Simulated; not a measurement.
## MgS under biaxial strain, [111] free

How do the gap, the valleys and the masses of MgS change in a film strained to its substrate, grown along [111]? The cell was relaxed beforehand at this level; its volume lies 0.1 % under that of the starting entry.

Calculated with an electronic-structure code; DFT r2SCAN, scalar-relativistic, plane waves, PAW; PAW set soft_1.

**1. The structure**

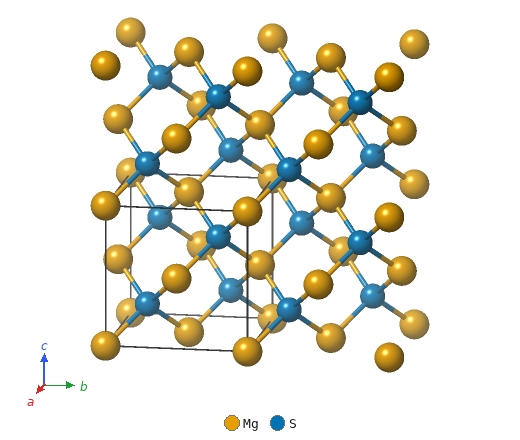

The starting structure, seen slightly off an axis (magnesium orange, sulfur blue). 1×2×2 cells are drawn. This picture shows the conventional cell, with its axes. Bonds to atoms that aren't drawn are left out. Some periodic images of atoms are drawn too.

**2. Tight relaxation**

The runs that follow take small differences, which need a base closer to rest than an ordinary relaxation gives.

input.yaml

```yaml
crystal:
  lattice:
    - [0.0, 2.8323164918, 2.8323164918]
    - [2.8323164918, 0.0, 2.8323164918]
    - [2.8323164918, 2.8323164918, 0.0]
  atoms:
    - { symbol: Mg, position: [0.0, 0.0, 0.0] }
    - { symbol: S, position: [0.25, 0.25, 0.25] }
kpoints:
  mp_grid: { grid: [6, 6, 6] }
hamiltonian:
  xc: r2scan
  pseudopotentials: { kind: paw, paw: { folder: soft_1 } }
scf:
  occupations: { method: fixed }
output:
  forces: true
  stress: true
  eigenvalues: true
relax:
  adjacent_minimum: "off"
  f_tol: 0.001
  max_steps: 60
  cell: { stress_tol: 0.01 }
```

On the command line:

```
$ dft run input.yaml --threads 4 --pin off --max-ram 9216MiB --backend cpu --events-out ev --progress --plain --runs-dir out
```

Numbers of over 12 decimals in the logs are rounded to 6 here.

What it wrote:

```text
Engine: dft, x86_64-unknown-linux-gnu
Pseudopotentials: kind: paw
Pseudopotential: Mg, paw, valence charge 10, recommended cutoff 500 eV (meta_gga), soft_1/Mg.paw
Pseudopotential: S, paw, valence charge 6, recommended cutoff 500 eV (meta_gga), soft_1/S.paw
Functional definition: r2SCAN
  parameter k0 = 0.174
  parameter k1 = 0.065
  parameter a1 = 4.9479
[...]
--- Relaxed structure (2 steps of the walk, 2 accepted, 1 SCFs on fresh bases) ---
  F+E_penalty+E_count = -2835.50688753 eV   max|allowed force component| = 7.459e-17 eV/Å   (the final SCF, on the basis selected at the relaxed cell)
  cell:  # Å, volume = 45.4308 Å³
    - [0, 2.832089, 2.832089]
    - [2.832089, 0, 2.832089]
    - [2.832089, 2.832089, 0]
  atoms:
    - { symbol: Mg, position: [0, 0, 0] }
    - { symbol: S, position: [0.25, 0.25, 0.25] }
[key lines of the parts left out:]
SCF converged after 4 iterations
Free energy (F): -2835.506888 eV
Fermi energy:    2.808754 eV
P = ⅓ Tr σ = -0.0058 GPa (-0.058 kbar)
```

The job ended after 1.8 s (4 threads of Intel Xeon Platinum 8559C (Emerald Rapids), shared host; peak memory 0.46 GiB).

Little changed from the start: no atom moved by 0.005 Å and no cell edge by 0.1 %.

Numbers from this step:

```yaml
free_energy: -2835.5069 eV
pressure: -0.005755 GPa
energy_per_atom: -1417.7534 eV
volume_per_atom: 22.72 Å³/atom
vbm_k: 0, 0, 0
cbm_k: 0, 0, 0
gap_on_the_ground_state_mesh: 4.140 eV
direct_gap_on_the_ground_state_mesh: 4.140 eV
```

**3. Cell, strain +0 %**

A single point: the atoms stay put, and the electrons are solved self-consistently.

The unstrained member of the series.

input.yaml, the sections that differ from step 2:

```yaml
crystal:
  lattice:
    - [0.0, 2.8320888949, 2.8320888949]
    - [2.8320888949, 0.0, 2.8320888949]
    - [2.8320888949, 2.8320888949, 0.0]
  atoms:
    - { symbol: Mg, position: [0.0, 0.0, 0.0] }
    - { symbol: S, position: [0.25, 0.25, 0.25] }
scf:
  occupations: { method: gaussian, width: 0.02 }
# kpoints, hamiltonian, output: as in step 2
# relax: removed
```

What it wrote:

```text
[...]
Crystal: 2 atoms, lattice volume = 45.431 Å³
Basis set: ecut = 500 eV, 1139 PW (Γ), exchange–correlation on 120×120×120 points (64 copies of the dense FFT grid, shifted against one another)
Bands: 12, of which v1, the nominal top of the filled ones, is band 8 counted from 1 (7 counted from 0)
Symmetry: 24 space group operations
[...]
--- Band table (eV; the first three rows and the last of 16) ---
  k-point 0: bands = [... 4 lower, -8.9246, 2.8088, 2.8088, 2.8088, 6.9489, 11.3839, 11.3839, 11.3839]
  k-point 1: bands = [... 4 lower, -8.7685, 1.7690, 2.7191, 2.7191, 7.9308, 11.1528, 11.6398, 11.6398]
  k-point 2: bands = [... 4 lower, -8.4208, 0.2944, 2.5553, 2.5553, 8.6311, 11.3082, 11.3082, 11.6484]
  k-point 15: bands = [... 4 lower, -7.9903, 0.3156, 1.2420, 1.5484, 8.2347, 10.2922, 12.9002, 12.9530]
[key lines of the parts left out:]
SCF converged after 7 iterations
Free energy (F): -2835.506888 eV
Fermi energy:    4.878884 eV
P = ⅓ Tr σ = -0.0057 GPa (-0.057 kbar)
```

It took 0.59 s on 4 threads; peak memory 0.46 GiB; 1.7 s of CPU time.

The pressure is -0.01 GPa.

The run ends at a pressure of -0.01 GPa.

**4. Band edges, strain +0 %**

The curvature is taken from levels at small steps around each extremum, in 13 directions and at two step lengths.

input.yaml, the sections that differ from step 3:

```yaml
scf:
  occupations: { method: gaussian, width: 0.01 }
  n_extra_bands: 8
output:
  eigenvalues: true
  eigenstates:
    kpoints:
      - [0.0, 0.0, 0.0]
      - [0.0, 0.003605928, 0.003605928]
      - [0.003605928, 0.0, 0.003605928]
      - [0.003605928, 0.003605928, 0.0]
      - [0.002549776, 0.002549776, 0.005099552]
      - [-0.002549776, 0.002549776, 0.0]
      - [0.002549776, 0.005099552, 0.002549776]
      - [-0.002549776, 0.0, 0.002549776]
      [... 151 more points cut here ...]
checkpoint:
  read: start.run
  write: ck
  compress: false
  write_wavefunctions: false
  write_every: 100000
# crystal, kpoints, hamiltonian: as in step 3
```

What it wrote:

```text
[...]
Crystal: 2 atoms, lattice volume = 45.431 Å³
Basis set: ecut = 500 eV, 1139 PW (Γ), exchange–correlation on 120×120×120 points (64 copies of the dense FFT grid, shifted against one another)
Bands: 16, of which v1, the nominal top of the filled ones, is band 8 counted from 1 (7 counted from 0)
Symmetry: 24 space group operations
[...]
k-points: 16 of 216 (time reversal used)
[...]
--- Band table (eV; the first three rows and the last of 16) ---
  k-point 0: bands = [... 4 lower, -8.9246, 2.8088, 2.8088, 2.8088, 6.9489, 11.3839, 11.3839, 11.3839, ... 4 higher]
  k-point 1: bands = [... 4 lower, -8.7685, 1.7690, 2.7191, 2.7191, 7.9308, 11.1528, 11.6398, 11.6398, ... 4 higher]
  k-point 2: bands = [... 4 lower, -8.4208, 0.2944, 2.5552, 2.5552, 8.6311, 11.3082, 11.3082, 11.6484, ... 4 higher]
  k-point 15: bands = [... 4 lower, -7.9904, 0.3156, 1.2420, 1.5483, 8.2347, 10.2922, 12.9002, 12.9530, ... 4 higher]
[key lines of the parts left out:]
SCF converged after 2 iterations
Free energy (F): -2835.506888 eV
Fermi energy:    4.878829 eV
```

The job ended after 1.9 s (4 threads; peak memory 0.46 GiB).

Principal masses from central differences at 0.008 and 0.03 1/Å; none where several bands meet, where no mass tensor could be fitted or where the gap at the point is too small for a parabola. Band extrema:

```
      band  point  k1    k2    k3  valleys in the zone  degeneracy  E - E_VBM (eV)  direct gap there (eV)  m1 (m_e)  m2 (m_e)  m3 (m_e)  DOS mass of one valley (m_e)  conductivity mass (m_e)  non-parabolicity (1/eV)
conduction      Γ   0     0     0                    1           1            4.14                   4.14     0.274     0.274     0.274                         0.274                    0.274                        -
conduction      X   0  -0.5  -0.5                    3           1           4.318                  5.362     0.386     0.386     0.584                         0.443                    0.435                        -
   valence      Γ   0     0     0                    1           3               0                   4.14         -         -         -                             -                        -                        -
```

The gap is 4.140 eV. Spin–orbit coupling, left out, would remix the top valence bands.

**5. Cell, strain -0.5 %**

The strain in the plane is imposed. The free axis is adjusted in a few runs until its stress vanishes, with the ions relaxed where symmetry leaves them free; the last run is shown.

The cell differs from the one that the last finished run ended in (α 60.0 → 59.6°, β 60.0 → 59.6°, γ 60.0 → 59.6°; other edges change by under 0.2 %).

input.yaml, the sections that differ from step 4:

```yaml
crystal:
  lattice:
    - [0.0163704951, 2.8342989455, 2.8342989455]
    - [2.8342989455, 0.0163704951, 2.8342989455]
    - [2.8342989455, 2.8342989455, 0.0163704951]
  atoms:
    - { symbol: Mg, position: [0.0, 0.0, 0.0] }
    - { symbol: S, position: [0.25, 0.25, 0.25] }
scf:
  occupations: { method: gaussian, width: 0.02 }
output:
  forces: true
  stress: true
  eigenvalues: true
relax:
  adjacent_minimum: "off"
  f_tol: 0.001
  max_steps: 60
# kpoints, hamiltonian: as in step 4
# checkpoint: removed
```

What it wrote:

```text
[...]
k-point 31: bands = [... 4 lower, -8.1972, -0.3157, 2.5596, 2.5596, 8.7234, 11.1105, 11.1105, 12.1493]
--- Relaxed structure (4 steps of the walk, 4 accepted, 0 SCFs on fresh bases) ---
  F+E_penalty+E_count = -2835.50610501 eV   max|allowed force component| = 3.181e-4 eV/Å
  atoms:
    - { symbol: Mg, position: [0.000538107, 0.000538107, 0.000538107] }
    - { symbol: S, position: [0.249462, 0.249462, 0.249462] }
[key lines of the parts left out:]
SCF converged after 2 iterations
Free energy (F): -2835.506105 eV
Fermi energy:    4.956677 eV
P = ⅓ Tr σ = 0.3774 GPa (3.774 kbar)
```

Wall time 3.2 s (4 threads); peak memory 0.49 GiB.

Relaxation path:

```
step  energy less that of the first step (eV)  largest force component (eV/Å)
   1                                   0.0000                          0.0353
   2                                  -0.0002                          0.0180
   3                                  -0.0003                          0.0003
   4                                  -0.0003                          0.0003
```

Forces are held to the 6 operations that the run works with; a distortion that breaks them can't arise in this run.

The relaxed structure:

```cif
data_structure
_symmetry_space_group_name_H-M 'P 1'
_symmetry_Int_Tables_number 1
_cell_length_a 4.0083
_cell_length_b 4.0083
_cell_length_c 4.0083
_cell_angle_alpha 59.618
_cell_angle_beta 59.618
_cell_angle_gamma 59.618
_cell_volume 45.14
loop_
_atom_site_label
_atom_site_type_symbol
_atom_site_fract_x
_atom_site_fract_y
_atom_site_fract_z
_atom_site_occupancy
Mg1 Mg 0.00054 0.00054 0.00054 1
S2 S 0.24946 0.24946 0.24946 1
```

With a free strain of +0.37 %, built into this cell, the stress on the free axis is gone.

**6. Band edges, strain -0.5 %**

input.yaml

```yaml
crystal:
  lattice:
    - [0.0163704951, 2.8342989455, 2.8342989455]
    - [2.8342989455, 0.0163704951, 2.8342989455]
    - [2.8342989455, 2.8342989455, 0.0163704951]
  atoms:
    - { symbol: Mg, position: [0.000538107, 0.000538107, 0.000538107] }
    - { symbol: S, position: [0.249461893, 0.249461893, 0.249461893] }
kpoints:
  mp_grid: { grid: [6, 6, 6] }
hamiltonian:
  xc: r2scan
  pseudopotentials: { kind: paw, paw: { folder: soft_1 } }
scf:
  occupations: { method: gaussian, width: 0.01 }
  n_extra_bands: 8
output:
  eigenvalues: true
  eigenstates:
    kpoints:
      - [0.0, 0.0, 0.0]
      - [2.0844e-05, 0.003608741, 0.003608741]
      - [0.003608741, 2.0844e-05, 0.003608741]
      - [0.003608741, 0.003608741, 2.0844e-05]
      - [0.002566504, 0.002566504, 0.005103531]
      - [-0.002537027, 0.002537027, 0.0]
      - [0.002566504, 0.005103531, 0.002566504]
      - [-0.002537027, 0.0, 0.002537027]
      [... 204 more points cut here ...]
checkpoint:
  read: start.run
  write: ck
  compress: false
  write_wavefunctions: false
  write_every: 100000
```

What it wrote:

```text
[...]
Crystal: 2 atoms, lattice volume = 45.143 Å³
Basis set: ecut = 500 eV, 1145 PW (Γ), exchange–correlation on 120×120×120 points (64 copies of the dense FFT grid, shifted against one another)
Bands: 16, of which v1, the nominal top of the filled ones, is band 8 counted from 1 (7 counted from 0)
Symmetry: 6 space group operations
[...]
k-points: 32 of 216 (time reversal used)
[...]
--- Band table (eV; the first three rows and the last of 32) ---
  k-point 0: bands = [... 4 lower, -8.8935, 2.8261, 2.8793, 2.8793, 7.0340, 11.3757, 11.4921, 11.4921, ... 4 higher]
  k-point 1: bands = [... 4 lower, -8.7344, 1.8257, 2.7431, 2.7856, 8.0137, 11.2468, 11.6537, 11.7456, ... 4 higher]
  k-point 2: bands = [... 4 lower, -8.3796, 0.3376, 2.5808, 2.6145, 8.6988, 11.3261, 11.3899, 11.7471, ... 4 higher]
  k-point 31: bands = [... 4 lower, -8.1972, -0.3157, 2.5596, 2.5596, 8.7234, 11.1105, 11.1105, 12.1493, ... 4 higher]
[key lines of the parts left out:]
SCF converged after 2 iterations
Free energy (F): -2835.506105 eV
Fermi energy:    4.956658 eV
```

It took 2.6 s on 4 threads; peak memory 0.48 GiB.

Principal masses from central differences at 0.008 and 0.03 1/Å; none where several bands meet, where no mass tensor could be fitted or where the gap at the point is too small for a parabola; further search points (duplicates, points on the flank of a listed extremum, points without a mass tensor) are left out. Band extrema:

```
      band  point  k1   k2   k3  valleys in the zone  degeneracy  E - E_VBM (eV)  direct gap there (eV)  m1 (m_e)  m2 (m_e)  m3 (m_e)  DOS mass of one valley (m_e)  conductivity mass (m_e)  non-parabolicity (1/eV)
conduction      Γ   0    0    0                    1           1           4.155                  4.155      0.27     0.277     0.277                         0.275                    0.275                        -
conduction      X   0  0.5  0.5                    3           1           4.295                  5.339     0.377     0.394     0.583                         0.443                    0.435                        -
   valence      Γ   0    0    0                    1           2               0                  4.155         -         -         -                             -                        -                        -
```

The gap is 4.155 eV, +15 meV against the first member of the series.

**7. Cell, strain +0.5 %**

The cell differs from the one that the last finished run ended in (α 59.6 → 60.4°, β 59.6 → 60.4°, γ 59.6 → 60.4°; other edges change by under 0.2 %).

input.yaml, the sections that differ from step 6:

```yaml
crystal:
  lattice:
    - [-0.0163704951, 2.8298788443, 2.8298788443]
    - [2.8298788443, -0.0163704951, 2.8298788443]
    - [2.8298788443, 2.8298788443, -0.0163704951]
  atoms:
    - { symbol: Mg, position: [0.0, 0.0, 0.0] }
    - { symbol: S, position: [0.25, 0.25, 0.25] }
scf:
  occupations: { method: gaussian, width: 0.02 }
output:
  forces: true
  stress: true
  eigenvalues: true
relax:
  adjacent_minimum: "off"
  f_tol: 0.001
  max_steps: 60
# kpoints, hamiltonian: as in step 6
# checkpoint: removed
```

What it wrote:

```text
[...]
Crystal: 2 atoms, lattice volume = 45.718 Å³
Basis set: ecut = 500 eV, 1181 PW (Γ), exchange–correlation on 120×120×120 points (64 copies of the dense FFT grid, shifted against one another)
Bands: 12, of which v1, the nominal top of the filled ones, is band 8 counted from 1 (7 counted from 0)
Symmetry: 6 space group operations
[...]
k-point 31: bands = [... 4 lower, -8.2500, -0.3437, 2.4026, 2.4026, 8.4932, 10.8905, 10.8905, 11.9915]
--- Relaxed structure (4 steps of the walk, 4 accepted, 0 SCFs on fresh bases) ---
  F+E_penalty+E_count = -2835.50609034 eV   max|allowed force component| = 3.139e-4 eV/Å
  atoms:
    - { symbol: Mg, position: [-0.000534251, -0.000534251, -0.000534251] }
    - { symbol: S, position: [0.250534, 0.250534, 0.250534] }
[key lines of the parts left out:]
SCF converged after 2 iterations
Free energy (F): -2835.506090 eV
Fermi energy:    4.827175 eV
P = ⅓ Tr σ = -0.3799 GPa (-3.799 kbar)
```

Elapsed: 3.1 s, on 4 threads; peak memory 0.51 GiB; 11 s of CPU time.

Step by step:

```
step  energy less that of the first step (eV)  largest force component (eV/Å)
   1                                   0.0000                          0.0350
   2                                  -0.0002                          0.0176
   3                                  -0.0003                          0.0003
   4                                  -0.0003                          0.0003
```

Forces are held to the 6 operations that the run works with; a distortion that breaks them can't arise in this run.

The relaxed structure:

```cif
data_structure
_symmetry_space_group_name_H-M 'P 1'
_symmetry_Int_Tables_number 1
_cell_length_a 4.0021
_cell_length_b 4.0021
_cell_length_c 4.0021
_cell_angle_alpha 60.383
_cell_angle_beta 60.383
_cell_angle_gamma 60.383
_cell_volume 45.72
loop_
_atom_site_label
_atom_site_type_symbol
_atom_site_fract_x
_atom_site_fract_y
_atom_site_fract_z
_atom_site_occupancy
Mg1 Mg 0.99947 0.99947 0.99947 1
S2 S 0.25053 0.25053 0.25053 1
```

With a free strain of -0.37 %, built into this cell, the stress on the free axis is gone.

**8. Band edges, strain +0.5 %**

input.yaml

```yaml
crystal:
  lattice:
    - [-0.0163704951, 2.8298788443, 2.8298788443]
    - [2.8298788443, -0.0163704951, 2.8298788443]
    - [2.8298788443, 2.8298788443, -0.0163704951]
  atoms:
    - { symbol: Mg, position: [-0.0005342511, -0.0005342511, -0.0005342511] }
    - { symbol: S, position: [0.2505342511, 0.2505342511, 0.2505342511] }
kpoints:
  mp_grid: { grid: [6, 6, 6] }
hamiltonian:
  xc: r2scan
  pseudopotentials: { kind: paw, paw: { folder: soft_1 } }
scf:
  occupations: { method: gaussian, width: 0.01 }
  n_extra_bands: 8
output:
  eigenvalues: true
  eigenstates:
    kpoints:
      - [0.0, 0.0, 0.0]
      - [-2.0844e-05, 0.003603114, 0.003603114]
      - [0.003603114, -2.0844e-05, 0.003603114]
      - [0.003603114, 0.003603114, -2.0844e-05]
      - [0.002533047, 0.002533047, 0.005095572]
      - [-0.002562525, 0.002562525, 0.0]
      - [0.002533047, 0.005095572, 0.002533047]
      - [-0.002562525, 0.0, 0.002562525]
      [... 151 more points cut here ...]
checkpoint:
  read: start.run
  write: ck
  compress: false
  write_wavefunctions: false
  write_every: 100000
```

What it wrote:

```text
[...]
Crystal: 2 atoms, lattice volume = 45.718 Å³
Basis set: ecut = 500 eV, 1181 PW (Γ), exchange–correlation on 120×120×120 points (64 copies of the dense FFT grid, shifted against one another)
Bands: 16, of which v1, the nominal top of the filled ones, is band 8 counted from 1 (7 counted from 0)
Symmetry: 6 space group operations
[...]
k-points: 32 of 216 (time reversal used)
[...]
--- Band table (eV; the first three rows and the last of 32) ---
  k-point 0: bands = [... 4 lower, -8.9547, 2.7408, 2.7408, 2.7914, 6.8629, 11.2778, 11.2778, 11.3955, ... 4 higher]
  k-point 1: bands = [... 4 lower, -8.8015, 1.7140, 2.6551, 2.6956, 7.8464, 11.0610, 11.5359, 11.6298, ... 4 higher]
  k-point 2: bands = [... 4 lower, -8.4607, 0.2526, 2.4983, 2.5303, 8.5630, 11.2282, 11.2904, 11.5520, ... 4 higher]
  k-point 31: bands = [... 4 lower, -8.2500, -0.3436, 2.4026, 2.4026, 8.4932, 10.8905, 10.8905, 11.9915, ... 4 higher]
[key lines of the parts left out:]
SCF converged after 2 iterations
Free energy (F): -2835.506090 eV
Fermi energy:    4.827183 eV
```

The job ended after 2 s (4 threads; peak memory 0.47 GiB).

Principal masses from central differences at 0.008 and 0.03 1/Å; none where several bands meet, where no mass tensor could be fitted or where the gap at the point is too small for a parabola. Band extrema:

```
      band  point  k1   k2   k3  valleys in the zone  degeneracy  E - E_VBM (eV)  direct gap there (eV)  m1 (m_e)  m2 (m_e)  m3 (m_e)  DOS mass of one valley (m_e)  conductivity mass (m_e)  non-parabolicity (1/eV)
conduction      Γ   0    0    0                    1           1           4.072                  4.072     0.271     0.271     0.277                         0.273                    0.273                        -
conduction      X   0  0.5  0.5                    3           1           4.287                  5.333     0.379     0.396     0.587                         0.445                    0.437                        -
   valence      Γ   0    0    0                    1           1               0                  4.072      0.28      4.27      4.27                          1.72                    0.741                        -
```

The gap is 4.072 eV, -69 meV against the first member of the series.

(Part 1 of 3 ends here.)

[Launcher and loader lines and one remark on files are left out of these logs.]

[Logs are printed without paths, hosts, clocks, repeated set-up lines and the standing remarks that a program may print on its own settings, such as how far it seeks lower states.]

[Hosts, paths, dates, database ids (printed as entryN), source tags and the programs' standing remarks are cut or masked in the printed files.]
